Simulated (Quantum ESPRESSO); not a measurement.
# Bands by layer and vacuum level of monolayer Sc2CCl2, part 5 of 8

Wanted: the bands by layer, the work function or ionisation potential, and valence spectra of monolayer Sc2CCl2.

Quantum ESPRESSO 7.5; DFT, PBEsol, plane waves, ultrasoft GBRV pseudopotentials, scalar-relativistic.

So far. Step 2 (The crystal that the slab is cut from): At this level the gap is 0.82 eV on the k-mesh of the self-consistent run, which can miss the band edges.

### Step 6. Projected DOS and spectra (continued)

Sums over each group's atoms; left-over states aren't shared out by site. Site centres, by row:

```csv
group,element,shell,occupied states,centre of occupied part (eV),centre up to the window's top (eV)
layer 1,Cl,3s,1.683,-14.72,-14.63
layer 1,Cl,3p,5.211,-3.628,-3.469
layer 2,Sc,4s,0.3401,-7.759,-7.623
layer 2,Sc,3p,5.864,-26.73,-26.73
layer 2,Sc,4p,0.958,-8.549,-8.255
layer 2,Sc,3d,1.734,-3.137,-0.1453
layer 3,C,2s,1.121,-8.072,-8.055
layer 3,C,2p,3.239,-1.644,-1.438
inner group,Sc,4s,0.3401,-7.759,-7.623
inner group,Sc,3p,5.864,-26.73,-26.73
inner group,Sc,4p,0.958,-8.549,-8.255
inner group,Sc,3d,1.734,-3.137,-0.1453
other layers,Cl,3s,1.683,-14.72,-14.63
other layers,Cl,3p,5.211,-3.628,-3.469
```

The spectra weight each projected shell by its atomic cross section (Dirac–Hartree–Slater) and angular factor, for unpolarised light with the analyser at 45° from the beam. Broadening, on top of any smearing of the DOS itself: a Gaussian of 0.45 eV and a Lorentzian of 0.1 eV plus 0.08 times the binding energy (full widths). Each atom is damped by exp[−depth/(λ cos θ)], θ = 30° from the normal, λ from the universal curve. Curves are cut 10 eV under the photon energy, above any shell that the free atom's threshold puts out of reach, or at the lower edge of the window: 11.2 eV at 21.2 eV, 28.8 eV at 100 eV, 28.8 eV at 1486.7 eV and 28.8 eV at 5950 eV. Dipole terms alone, which is rough above 3 keV; no background, satellites or final-state effects.

Share of each shell in the spectrum's area (%), by photon energy:

```csv
shell,21.2 eV,100 eV,1486.7 eV,5950 eV
Cl 3s,0.0,7.4,15.8,32.1
Cl 3p,56.7,28.5,17.2,11.2
Sc 3p,0.0,37.8,63.7,53.7
Sc 3d,24.1,19.2,0.9,0.2
C 2s,1.2,2.8,1.3,1.2
C 2p,17.8,3.9,0.2,0.0
```

### Step 7. Bands by layer

The bands are solved at chosen points on the fixed potential, and their plane-wave coefficients give each state's share by layer.

bands.in

```
&control
  calculation = 'bands'
  prefix = 'pes'
  outdir = './tmp'
  pseudo_dir = './pp'
  verbosity = 'high'
/
&system
  ibrav = 0
  nat = 5
  ntyp = 3
  ecutwfc = 40.0
  ecutrho = 200.0
  occupations = 'smearing'
  nbnd = 28
  smearing = 'fd'
  degauss = 0.00147
/
&electrons
  conv_thr = 3e-08
  mixing_beta = 0.3
  electron_maxstep = 120
  mixing_mode = 'local-TF'
  diago_full_acc = .true.
/
ATOMIC_SPECIES
Cl 35.4500 cl_pbesol_v1.4.uspp.F.UPF
Sc 44.9559 sc_pbesol_v1.uspp.F.UPF
C 12.0110 c_pbesol_v1.2.uspp.F.UPF
CELL_PARAMETERS angstrom
 3.377942300 0.000000000 0.000000000
 -1.688971150 2.925383840 0.000000000
 0.000000000 0.000000000 20.791038570
ATOMIC_POSITIONS crystal
Cl 0.333333330 0.666666670 0.637960880
Sc 0.666666670 0.333333330 0.558578540
C 0.000000000 0.000000000 0.500000000
Sc 0.333333330 0.666666670 0.441421460
Cl 0.666666670 0.333333330 0.362039120
K_POINTS crystal
48
 0.33333333 0.33333333 0.00000000 1
 0.31666667 0.31666667 0.00000000 1
 0.30000000 0.30000000 0.00000000 1
 0.28333333 0.28333333 0.00000000 1
 0.26666667 0.26666667 0.00000000 1
 0.25000000 0.25000000 0.00000000 1
 ! [... 40 more points ...]
 0.36666667 0.26666667 0.00000000 1
 0.35000000 0.30000000 0.00000000 1
```

On the command line:

```bash
> OMP_NUM_THREADS=1 mpirun -n 4 pw.x -nk 4 -in bands.in > bands.out
```

Output:

```text
[banner, memory and clock lines left out]
Program PWSCF v.7.5 starts

          URL

     Atomic positions and unit cell read from directory:
     ./tmp/pes.save/

     Message from routine setup:
     using ibrav=0 with symmetry is DISCOURAGED, use correct ibrav instead

     G-vector sticks info

     bravais-lattice index     =            0
     lattice parameter (alat)  =       6.3834  a.u.
     unit-cell volume          =    1386.4617 (a.u.)^3
     number of atoms/cell      =            5
     number of atomic types    =            3
     number of electrons       =        40.00
     number of Kohn-Sham states=           28
     kinetic-energy cutoff     =      40.0000  Ry
     charge density cutoff     =     200.0000  Ry
     Exchange-correlation= SLA  PW   PSX  PSC
                           (   1   4  10   8   0   0   0)

     celldm(1)=   6.383386  celldm(2)=   0.000000  celldm(3)=   0.000000
     celldm(4)=   0.000000  celldm(5)=   0.000000  celldm(6)=   0.000000

     crystal axes: (cart. coord. in units of alat)
               a(1) = (   1.000000   0.000000   0.000000 )
               a(2) = (  -0.500000   0.866025   0.000000 )
               a(3) = (   0.000000   0.000000   6.154942 )

     reciprocal axes: (cart. coord. in units 2 pi/alat)
               b(1) = (  1.000000  0.577350 -0.000000 )
               b(2) = (  0.000000  1.154701  0.000000 )
               b(3) = (  0.000000 -0.000000  0.162471 )

     PseudoPot. # 1 for Cl read from file:
     ./pp/cl_pbesol_v1.4.uspp.F.UPF
     Pseudo is Ultrasoft + core correction, Zval =  7.0
     Generated by new atomic code, or converted to UPF format
     Using radial grid of  909 points,  6 beta functions with:
                l(1) =   0
                l(2) =   0
                l(3) =   1
                l(4) =   1
                l(5) =   2
                l(6) =   2
     Q(r) pseudized with  8 coefficients,  rinner =    1.300   1.300   1.300
                                                       1.300   1.300

     PseudoPot. # 2 for Sc read from file:
     ./pp/sc_pbesol_v1.uspp.F.UPF
     Pseudo is Ultrasoft + core correction, Zval = 11.0
     Generated by new atomic code, or converted to UPF format
     Using radial grid of  849 points,  6 beta functions with:
                l(1) =   0
                l(2) =   0
                l(3) =   1
                l(4) =   1
                l(5) =   2
                l(6) =   2
     Q(r) pseudized with  6 coefficients,  rinner =    1.200   1.200   1.200
                                                       1.200   1.200

     PseudoPot. # 3 for C  read from file:
     ./pp/c_pbesol_v1.2.uspp.F.UPF
     Pseudo is Ultrasoft + core correction, Zval =  4.0
     Generated by new atomic code, or converted to UPF format
     Using radial grid of  721 points,  4 beta functions with:
                l(1) =   0
                l(2) =   0
                l(3) =   1
                l(4) =   1
     Q(r) pseudized with  8 coefficients,  rinner =    1.100   1.100   1.100

     atomic species   valence    mass     pseudopotential
     Cl                7.00    35.45000     Cl( 1.00)
     Sc               11.00    44.95590     Sc( 1.00)
     C                 4.00    12.01100     C ( 1.00)

     12 Sym. Ops., with inversion, found

                                    s                        frac. trans.

      isym =  1     identity

 cryst.   s( 1) = (     1          0          0      )
                  (     0          1          0      )
                  (     0          0          1      )

 cart.    s( 1) = (  1.0000000 -0.0000000  0.0000000 )
                  (  0.0000000  1.0000000  0.0000000 )
                  (  0.0000000  0.0000000  1.0000000 )

      isym =  2     180 deg rotation - cart. axis [1,0,0]

 cryst.   s( 2) = (     1          0          0      )
                  (    -1         -1          0      )
                  (     0          0         -1      )

 cart.    s( 2) = (  1.0000000 -0.0000000  0.0000000 )
                  (  0.0000000 -1.0000000  0.0000000 )
                  (  0.0000000  0.0000000 -1.0000000 )

      isym =  3     120 deg rotation - cryst. axis [0,0,1]

 cryst.   s( 3) = (     0          1          0      )
                  (    -1         -1          0      )
                  (     0          0          1      )

 cart.    s( 3) = ( -0.5000000 -0.8660254  0.0000000 )
                  (  0.8660254 -0.5000000  0.0000000 )
                  (  0.0000000  0.0000000  1.0000000 )

      isym =  4     120 deg rotation - cryst. axis [0,0,-1]

 cryst.   s( 4) = (    -1         -1          0      )
                  (     1          0          0      )
                  (     0          0          1      )

 cart.    s( 4) = ( -0.5000000  0.8660254  0.0000000 )
                  ( -0.8660254 -0.5000000  0.0000000 )
                  (  0.0000000  0.0000000  1.0000000 )

      isym =  5     180 deg rotation - cryst. axis [0,1,0]

 cryst.   s( 5) = (    -1         -1          0      )
[...]
cart.    s( 5) = ( -0.5000000 -0.8660254  0.0000000 )
[...]
isym =  6     180 deg rotation - cryst. axis [1,1,0]

 cryst.   s( 6) = (     0          1          0      )
[...]
cart.    s( 6) = ( -0.5000000  0.8660254  0.0000000 )
[...]
isym =  7     inversion

 cryst.   s( 7) = (    -1          0          0      )
[...]
cart.    s( 7) = ( -1.0000000  0.0000000  0.0000000 )
[...]
isym =  8     inv. 180 deg rotation - cart. axis [1,0,0]

 cryst.   s( 8) = (    -1          0          0      )
[...]
cart.    s( 8) = ( -1.0000000  0.0000000  0.0000000 )
[...]
isym =  9     inv. 120 deg rotation - cryst. axis [0,0,1]

 cryst.   s( 9) = (     0         -1          0      )
[...]
cart.    s( 9) = (  0.5000000  0.8660254  0.0000000 )
[...]
isym = 10     inv. 120 deg rotation - cryst. axis [0,0,-1]

 cryst.   s(10) = (     1          1          0      )
[...]
cart.    s(10) = (  0.5000000 -0.8660254  0.0000000 )
[...]
isym = 11     inv. 180 deg rotation - cryst. axis [0,1,0]

 cryst.   s(11) = (     1          1          0      )
                  (     0         -1          0      )
                  (     0          0          1      )

 cart.    s(11) = (  0.5000000  0.8660254  0.0000000 )
                  (  0.8660254 -0.5000000  0.0000000 )
                  (  0.0000000  0.0000000  1.0000000 )

      isym = 12     inv. 180 deg rotation - cryst. axis [1,1,0]

 cryst.   s(12) = (     0         -1          0      )
[...]
k(   10) = (   0.1833333   0.3175426   0.0000000), wk =   0.0416667
        k(   11) = (   0.1666667   0.2886751   0.0000000), wk =   0.0416667
        k(   12) = (   0.1500000   0.2598076   0.0000000), wk =   0.0416667
        k(   13) = (   0.1333333   0.2309401   0.0000000), wk =   0.0416667
        k(   14) = (   0.1166667   0.2020726   0.0000000), wk =   0.0416667
        k(   15) = (   0.1000000   0.1732051   0.0000000), wk =   0.0416667
        k(   16) = (   0.0833333   0.1443376   0.0000000), wk =   0.0416667
[...]
cryst. coord.
[...]
k(   41) = (   0.4666667   0.0666667   0.0000000), wk =   0.0416667
        k(   42) = (   0.4500000   0.1000000   0.0000000), wk =   0.0416667
        k(   43) = (   0.4333333   0.1333333   0.0000000), wk =   0.0416667
        k(   44) = (   0.4166667   0.1666667   0.0000000), wk =   0.0416667
        k(   45) = (   0.4000000   0.2000000   0.0000000), wk =   0.0416667
        k(   46) = (   0.3833333   0.2333333   0.0000000), wk =   0.0416667
        k(   47) = (   0.3666667   0.2666667   0.0000000), wk =   0.0416667
        k(   48) = (   0.3500000   0.3000000   0.0000000), wk =   0.0416667

     Dense  grid:    66315 G-vectors     FFT dimensions: (  30,  30, 180)

     Smooth grid:    47217 G-vectors     FFT dimensions: (  25,  25, 160)

     Dynamical RAM for                 wfc:       2.53 MB

     Dynamical RAM for     wfc (w. buffer):       2.53 MB

     Dynamical RAM for           str. fact:       3.04 MB

     Dynamical RAM for           local pot:       0.00 MB

     Dynamical RAM for          nlocal pot:       7.23 MB

     Dynamical RAM for                qrad:       3.41 MB

     Dynamical RAM for          rho,v,vnew:       6.74 MB

     Dynamical RAM for           G-vectors:       4.15 MB

     Dynamical RAM for          h,s,v(r/c):       0.14 MB

     Dynamical RAM for          <psi|beta>:       0.03 MB

     Dynamical RAM for                 psi:       5.06 MB

     Dynamical RAM for                hpsi:       5.06 MB

     Dynamical RAM for                spsi:       5.06 MB

     Dynamical RAM for      wfcinit/wfcrot:       5.08 MB

     Dynamical RAM for           addusdens:      48.32 MB

     Check: negative core charge=   -0.000002

     The potential is recalculated from file :
     ./tmp/pes.save/charge-density

     negative rho (up, down):  3.084E-02 0.000E+00
     Starting wfcs are   38 randomized atomic wfcs

     Band Structure Calculation
     Davidson diagonalization with overlap

     Computing kpt #:     1  of    12 on this pool

     Computing kpt #:     2  of    12 on this pool

     Computing kpt #:     3  of    12 on this pool

     Computing kpt #:     4  of    12 on this pool

     Computing kpt #:     5  of    12 on this pool

     Computing kpt #:     6  of    12 on this pool

     Computing kpt #:     7  of    12 on this pool

     Computing kpt #:     8  of    12 on this pool

     Computing kpt #:     9  of    12 on this pool

     Computing kpt #:    10  of    12 on this pool

     Computing kpt #:    11  of    12 on this pool

     Computing kpt #:    12  of    12 on this pool

     ethr =  7.50E-11,  avg # of iterations = 54.8

     End of band structure calculation

          k = 0.3333 0.5774 0.0000 (  5922 PWs)   bands (ev):

   -48.0297 -48.0297 -26.9615 -26.9615 -26.9589 -26.8175 -26.7412 -26.7412
   -14.9795 -14.9795  -7.8487  -4.5880  -4.5877  -4.3508  -4.3508  -3.6427
    -3.6427  -1.6588  -1.6588  -0.7201   2.9351   3.3001   3.3001   4.3373
     4.4606   4.4606   5.6456   5.9891

          k = 0.3167 0.5485 0.0000 (  5918 PWs)   bands (ev):

   -48.0316 -48.0281 -26.9743 -26.9632 -26.9439 -26.8153 -26.7478 -26.7346
   -14.9827 -14.9823  -7.8536  -4.6384  -4.6376  -4.2935  -4.2696  -3.6567
    -3.6385  -1.7228  -1.5782  -0.7247   2.8732   3.1153   3.5482   4.3201
     4.3857   4.5591   5.6545   5.9038

          k = 0.3000 0.5196 0.0000 (  5900 PWs)   bands (ev):

   -48.0338 -48.0267 -26.9853 -26.9660 -26.9279 -26.8093 -26.7548 -26.7278
   -14.9924 -14.9917  -7.8696  -4.7103  -4.7096  -4.1681  -4.1328  -3.6827
    -3.6433  -1.7628  -1.4880  -0.7390   2.7774   2.9341   3.8257   4.2993
     4.3052   4.6751   5.6787   5.7926

          k = 0.2833 0.4907 0.0000 (  5890 PWs)   bands (ev):

   -48.0364 -48.0256 -26.9930 -26.9686 -26.9127 -26.8002 -26.7616 -26.7211
   -15.0093 -15.0084  -7.8980  -4.7601  -4.7537  -4.0222  -3.9846  -3.7207
    -3.6562  -1.7775  -1.3904  -0.7627   2.6861   2.7599   4.0805   4.2215
     4.2873   4.7828   5.6447   5.7299

          k = 0.2667 0.4619 0.0000 (  5902 PWs)   bands (ev):

   -48.0395 -48.0248 -26.9972 -26.9695 -26.8988 -26.7891 -26.7676 -26.7150
   -15.0335 -15.0328  -7.9393  -4.7788  -4.7593  -3.8699  -3.8400  -3.7650
    -3.6720  -1.7680  -1.2878  -0.7941   2.5955   2.6068   4.1366   4.2853
     4.2885   4.8626   5.4866   5.7868

          k = 0.2500 0.4330 0.0000 (  5906 PWs)   bands (ev):

   -48.0429 -48.0243 -26.9981 -26.9679 -26.8868 -26.7768 -26.7719 -26.7094
[...]
4.4267   4.8951   5.3070   5.8684

          k = 0.2333 0.4041 0.0000 (  5896 PWs)   bands (ev):

[...]
4.4852   4.8691   5.1153   5.8713

          k = 0.2167 0.3753 0.0000 (  5916 PWs)   bands (ev):

[...]
4.4666   4.7882   4.9214   5.8392

          k = 0.2000 0.3464 0.0000 (  5919 PWs)   bands (ev):

[...]
4.3807   4.6703   4.7380   5.8051

          k = 0.1833 0.3175 0.0000 (  5925 PWs)   bands (ev):

[...]
4.2925   4.5397   4.5762   5.7520

          k = 0.1667 0.2887 0.0000 (  5933 PWs)   bands (ev):

[...]
4.2420   4.4268   4.4361   5.6643

          k = 0.1500 0.2598 0.0000 (  5961 PWs)   bands (ev):

[...]
4.1473   4.3125   4.3539   5.5366

          k = 0.1333 0.2309 0.0000 (  5963 PWs)   bands (ev):

[...]
4.0371   4.2040   4.3016   5.3736

          k = 0.1167 0.2021 0.0000 (  5961 PWs)   bands (ev):

[...]
3.9386   4.1132   4.2509   5.1831

          k = 0.1000 0.1732 0.0000 (  5967 PWs)   bands (ev):

[...]
3.8812   4.0433   4.1972   4.9741

          k = 0.0833 0.1443 0.0000 (  5965 PWs)   bands (ev):

[...]
3.8854   3.9958   4.1412   4.7569

[...]
k = 0.4667 0.3464 0.0000 (  5892 PWs)   bands (ev):

[...]
4.7949   4.7951   4.9567   5.5787

          k = 0.4500 0.3753 0.0000 (  5900 PWs)   bands (ev):

[...]
4.7983   4.8000   4.9733   5.6623

          k = 0.4333 0.4041 0.0000 (  5902 PWs)   bands (ev):

[...]
4.7508   4.7820   5.0634   5.7420

          k = 0.4167 0.4330 0.0000 (  5888 PWs)   bands (ev):

[...]
4.6838   4.7464   5.2062   5.7848

          k = 0.4000 0.4619 0.0000 (  5880 PWs)   bands (ev):

[...]
4.6133   4.7000   5.3809   5.7712

          k = 0.3833 0.4907 0.0000 (  5876 PWs)   bands (ev):

[...]
-15.0005 -14.9989  -7.8804  -4.8871  -4.8204  -3.9595  -3.9281  -3.7025
    -3.6411  -1.8341  -1.3495  -0.7513   2.2280   3.4872   3.8331   4.1483
     4.5461   4.6474   5.5668   5.7270

          k = 0.3667 0.5196 0.0000 (  5890 PWs)   bands (ev):

   -48.0333 -48.0270 -26.9918 -26.9650 -26.9248 -26.8103 -26.7511 -26.7303
   -14.9898 -14.9888  -7.8642  -4.7681  -4.7313  -4.1365  -4.1066  -3.6763
    -3.6398  -1.7868  -1.4692  -0.7353   2.5254   3.3534   3.6640   4.2171
     4.4865   4.5904   5.6837   5.7428

          k = 0.3500 0.5485 0.0000 (  5912 PWs)   bands (ev):

   -48.0314 -48.0282 -26.9763 -26.9620 -26.9434 -26.8154 -26.7470 -26.7352
   -14.9824 -14.9819  -7.8529  -4.6517  -4.6402  -4.2851  -4.2648  -3.6556
    -3.6384  -1.7285  -1.5732  -0.7242   2.8025   3.2503   3.4846   4.2952
     4.4429   4.5286   5.6552   5.8894

     XML data file, pseudopotentials, collected wavefunctions

                                        0.00s GPU  (     789 calls)
```

The job ended after 37 s (4 MPI ranks of Intel Xeon Platinum 8259CL at 2.50GHz (Skylake/Cascade Lake), shared host).

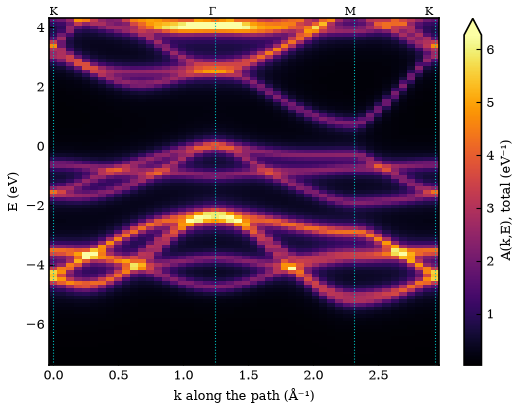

A(k,E), total over k along the path and E. Zero: valence-band maximum.

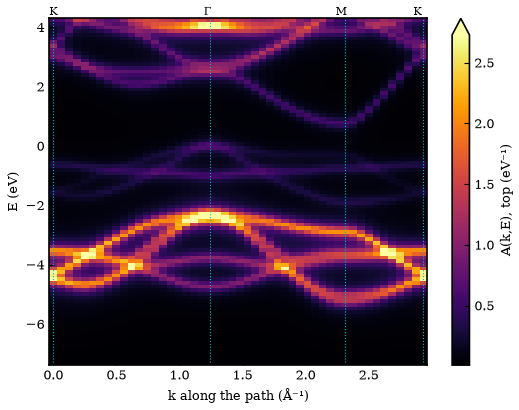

A(k,E), top over k along the path and E. Zero: valence-band maximum.

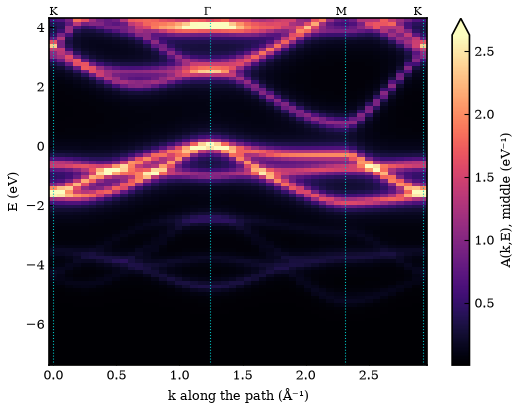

A(k,E), middle over k along the path and E. Zero: valence-band maximum.

Peaks of A(k,E) at the labelled points: for each region the eleven nearest the zero at most, each over 6 % of that point's highest, and the highest may be left out; weight and spread sum the levels within three half widths or 0.3 eV, so near peaks share levels. Peaks of the spectral function, the first 40 of 65 rows:

```csv
point,weight on,E (eV),A (1/eV),weight near the peak,rms spread of levels (eV)
K,total,-4.46,5.669,4,0.119
K,total,-4.28,5.736,4,0.119
K,total,-3.54,4.554,2,0
K,total,-1.56,4.356,2,0
K,total,-0.62,2.267,1,0
K,total,3.04,2.845,3,0.172
K,total,3.4,4.684,3,0.172
K,top,-4.46,2.769,1.951,0.119
K,top,-4.28,2.776,1.951,0.119
K,top,-3.54,2.184,0.964,0
K,top,-1.56,0.31,0.13,0
K,top,-0.62,0.34,0.149,0
K,top,3.04,0.884,0.809,0.18
K,top,3.4,1.156,0.809,0.18
K,middle,-1.56,3.735,1.74,0
K,middle,-0.62,1.586,0.701,0
K,middle,3.06,1.087,1.382,0.156
K,middle,3.4,2.37,1.382,0.156
Γ,total,-4.74,2.219,1,0
Γ,total,-3.78,2.286,1,0
Γ,total,-2.42,5.973,4,0.102
Γ,total,-2.3,5.983,4,0.102
Γ,total,-1,2.341,1,0
Γ,total,0,4.367,2,0
Γ,total,2.54,5.009,3,0.11
Γ,total,4.04,9.893,5,0.045
Γ,top,-4.74,0.938,0.422,0
Γ,top,-3.78,1.049,0.462,0
Γ,top,-2.3,2.847,1.882,0.102
Γ,top,-1,0.601,0.249,0
Γ,top,0,0.697,0.309,0
Γ,top,2.54,1.314,0.815,0.113
Γ,top,4.04,3.139,1.59,0.045
Γ,middle,-4.74,0.343,0.155,0
Γ,middle,-2.46,0.487,0.235,0.069
Γ,middle,-0.98,1.139,0.501,0
Γ,middle,0,2.972,1.381,0
Γ,middle,2.52,2.383,1.37,0.104
Γ,middle,4.04,3.615,1.819,0.044
M,total,-5.2,2.927,2,0.11
```

States with weight above 0.08 nearest the zero at K of the zone, within the window kept, -5.2 to 4.3 eV (levels that the program groups as degenerate share a row):

```csv
E (eV),"weight, total","weight, top","weight, middle"
-4.49,2.00,0.98,0.03
-4.26,2.00,0.97,0.07
-3.55,2.00,0.96,0.07
-1.56,2.00,0.13,1.74
-0.62,1.00,0.15,0.70
3.03,1.00,0.33,0.34
3.40,2.00,0.48,1.05
```

States with weight above 0.08 nearest the zero at Γ of the zone, within the window kept, -5.2 to 4.3 eV (levels that the program groups as degenerate share a row):

```csv
E (eV),"weight, total","weight, top","weight, middle"
-3.78,1.00,0.46,0.08
-2.47,2.00,0.90,0.20
-2.27,2.00,0.98,0.03
-0.99,1.00,0.25,0.50
0.00,2.00,0.31,1.38
2.52,2.00,0.51,0.99
2.75,1.00,0.31,0.38
4.00,2.00,0.61,0.78
4.05,2.00,0.65,0.70
4.13,1.00,0.33,0.34
```

States with weight above 0.08 nearest the zero at M of the zone, within the window kept, -5.2 to 4.3 eV (levels that the program groups as degenerate share a row):

```csv
E (eV),"weight, total","weight, top","weight, middle"
-5.02,1.00,0.49,0.02
-3.78,1.00,0.44,0.11
-3.60,1.00,0.48,0.04
-2.93,1.00,0.48,0.04
-2.86,1.00,0.49,0.01
-1.89,1.00,0.13,0.74
-0.76,1.00,0.17,0.67
-0.30,1.00,0.07,0.86
0.76,1.00,0.26,0.48
3.88,1.00,0.32,0.35
```

(Continued in part 6 of 8.)

[Logs are printed without paths, hosts, clocks, repeated set-up lines and the standing remarks that a program may print on its own settings, such as how far it seeks lower states.]

[Hosts, paths, dates, database ids (printed as entryN), source tags and the programs' standing remarks are cut or masked in the printed files.]

[Maps of the electrostatic potential energy from the unnamed code leave out the sawtooth potential of an applied field or a dipole correction, so their vacuum need not be flat; work functions include it.]
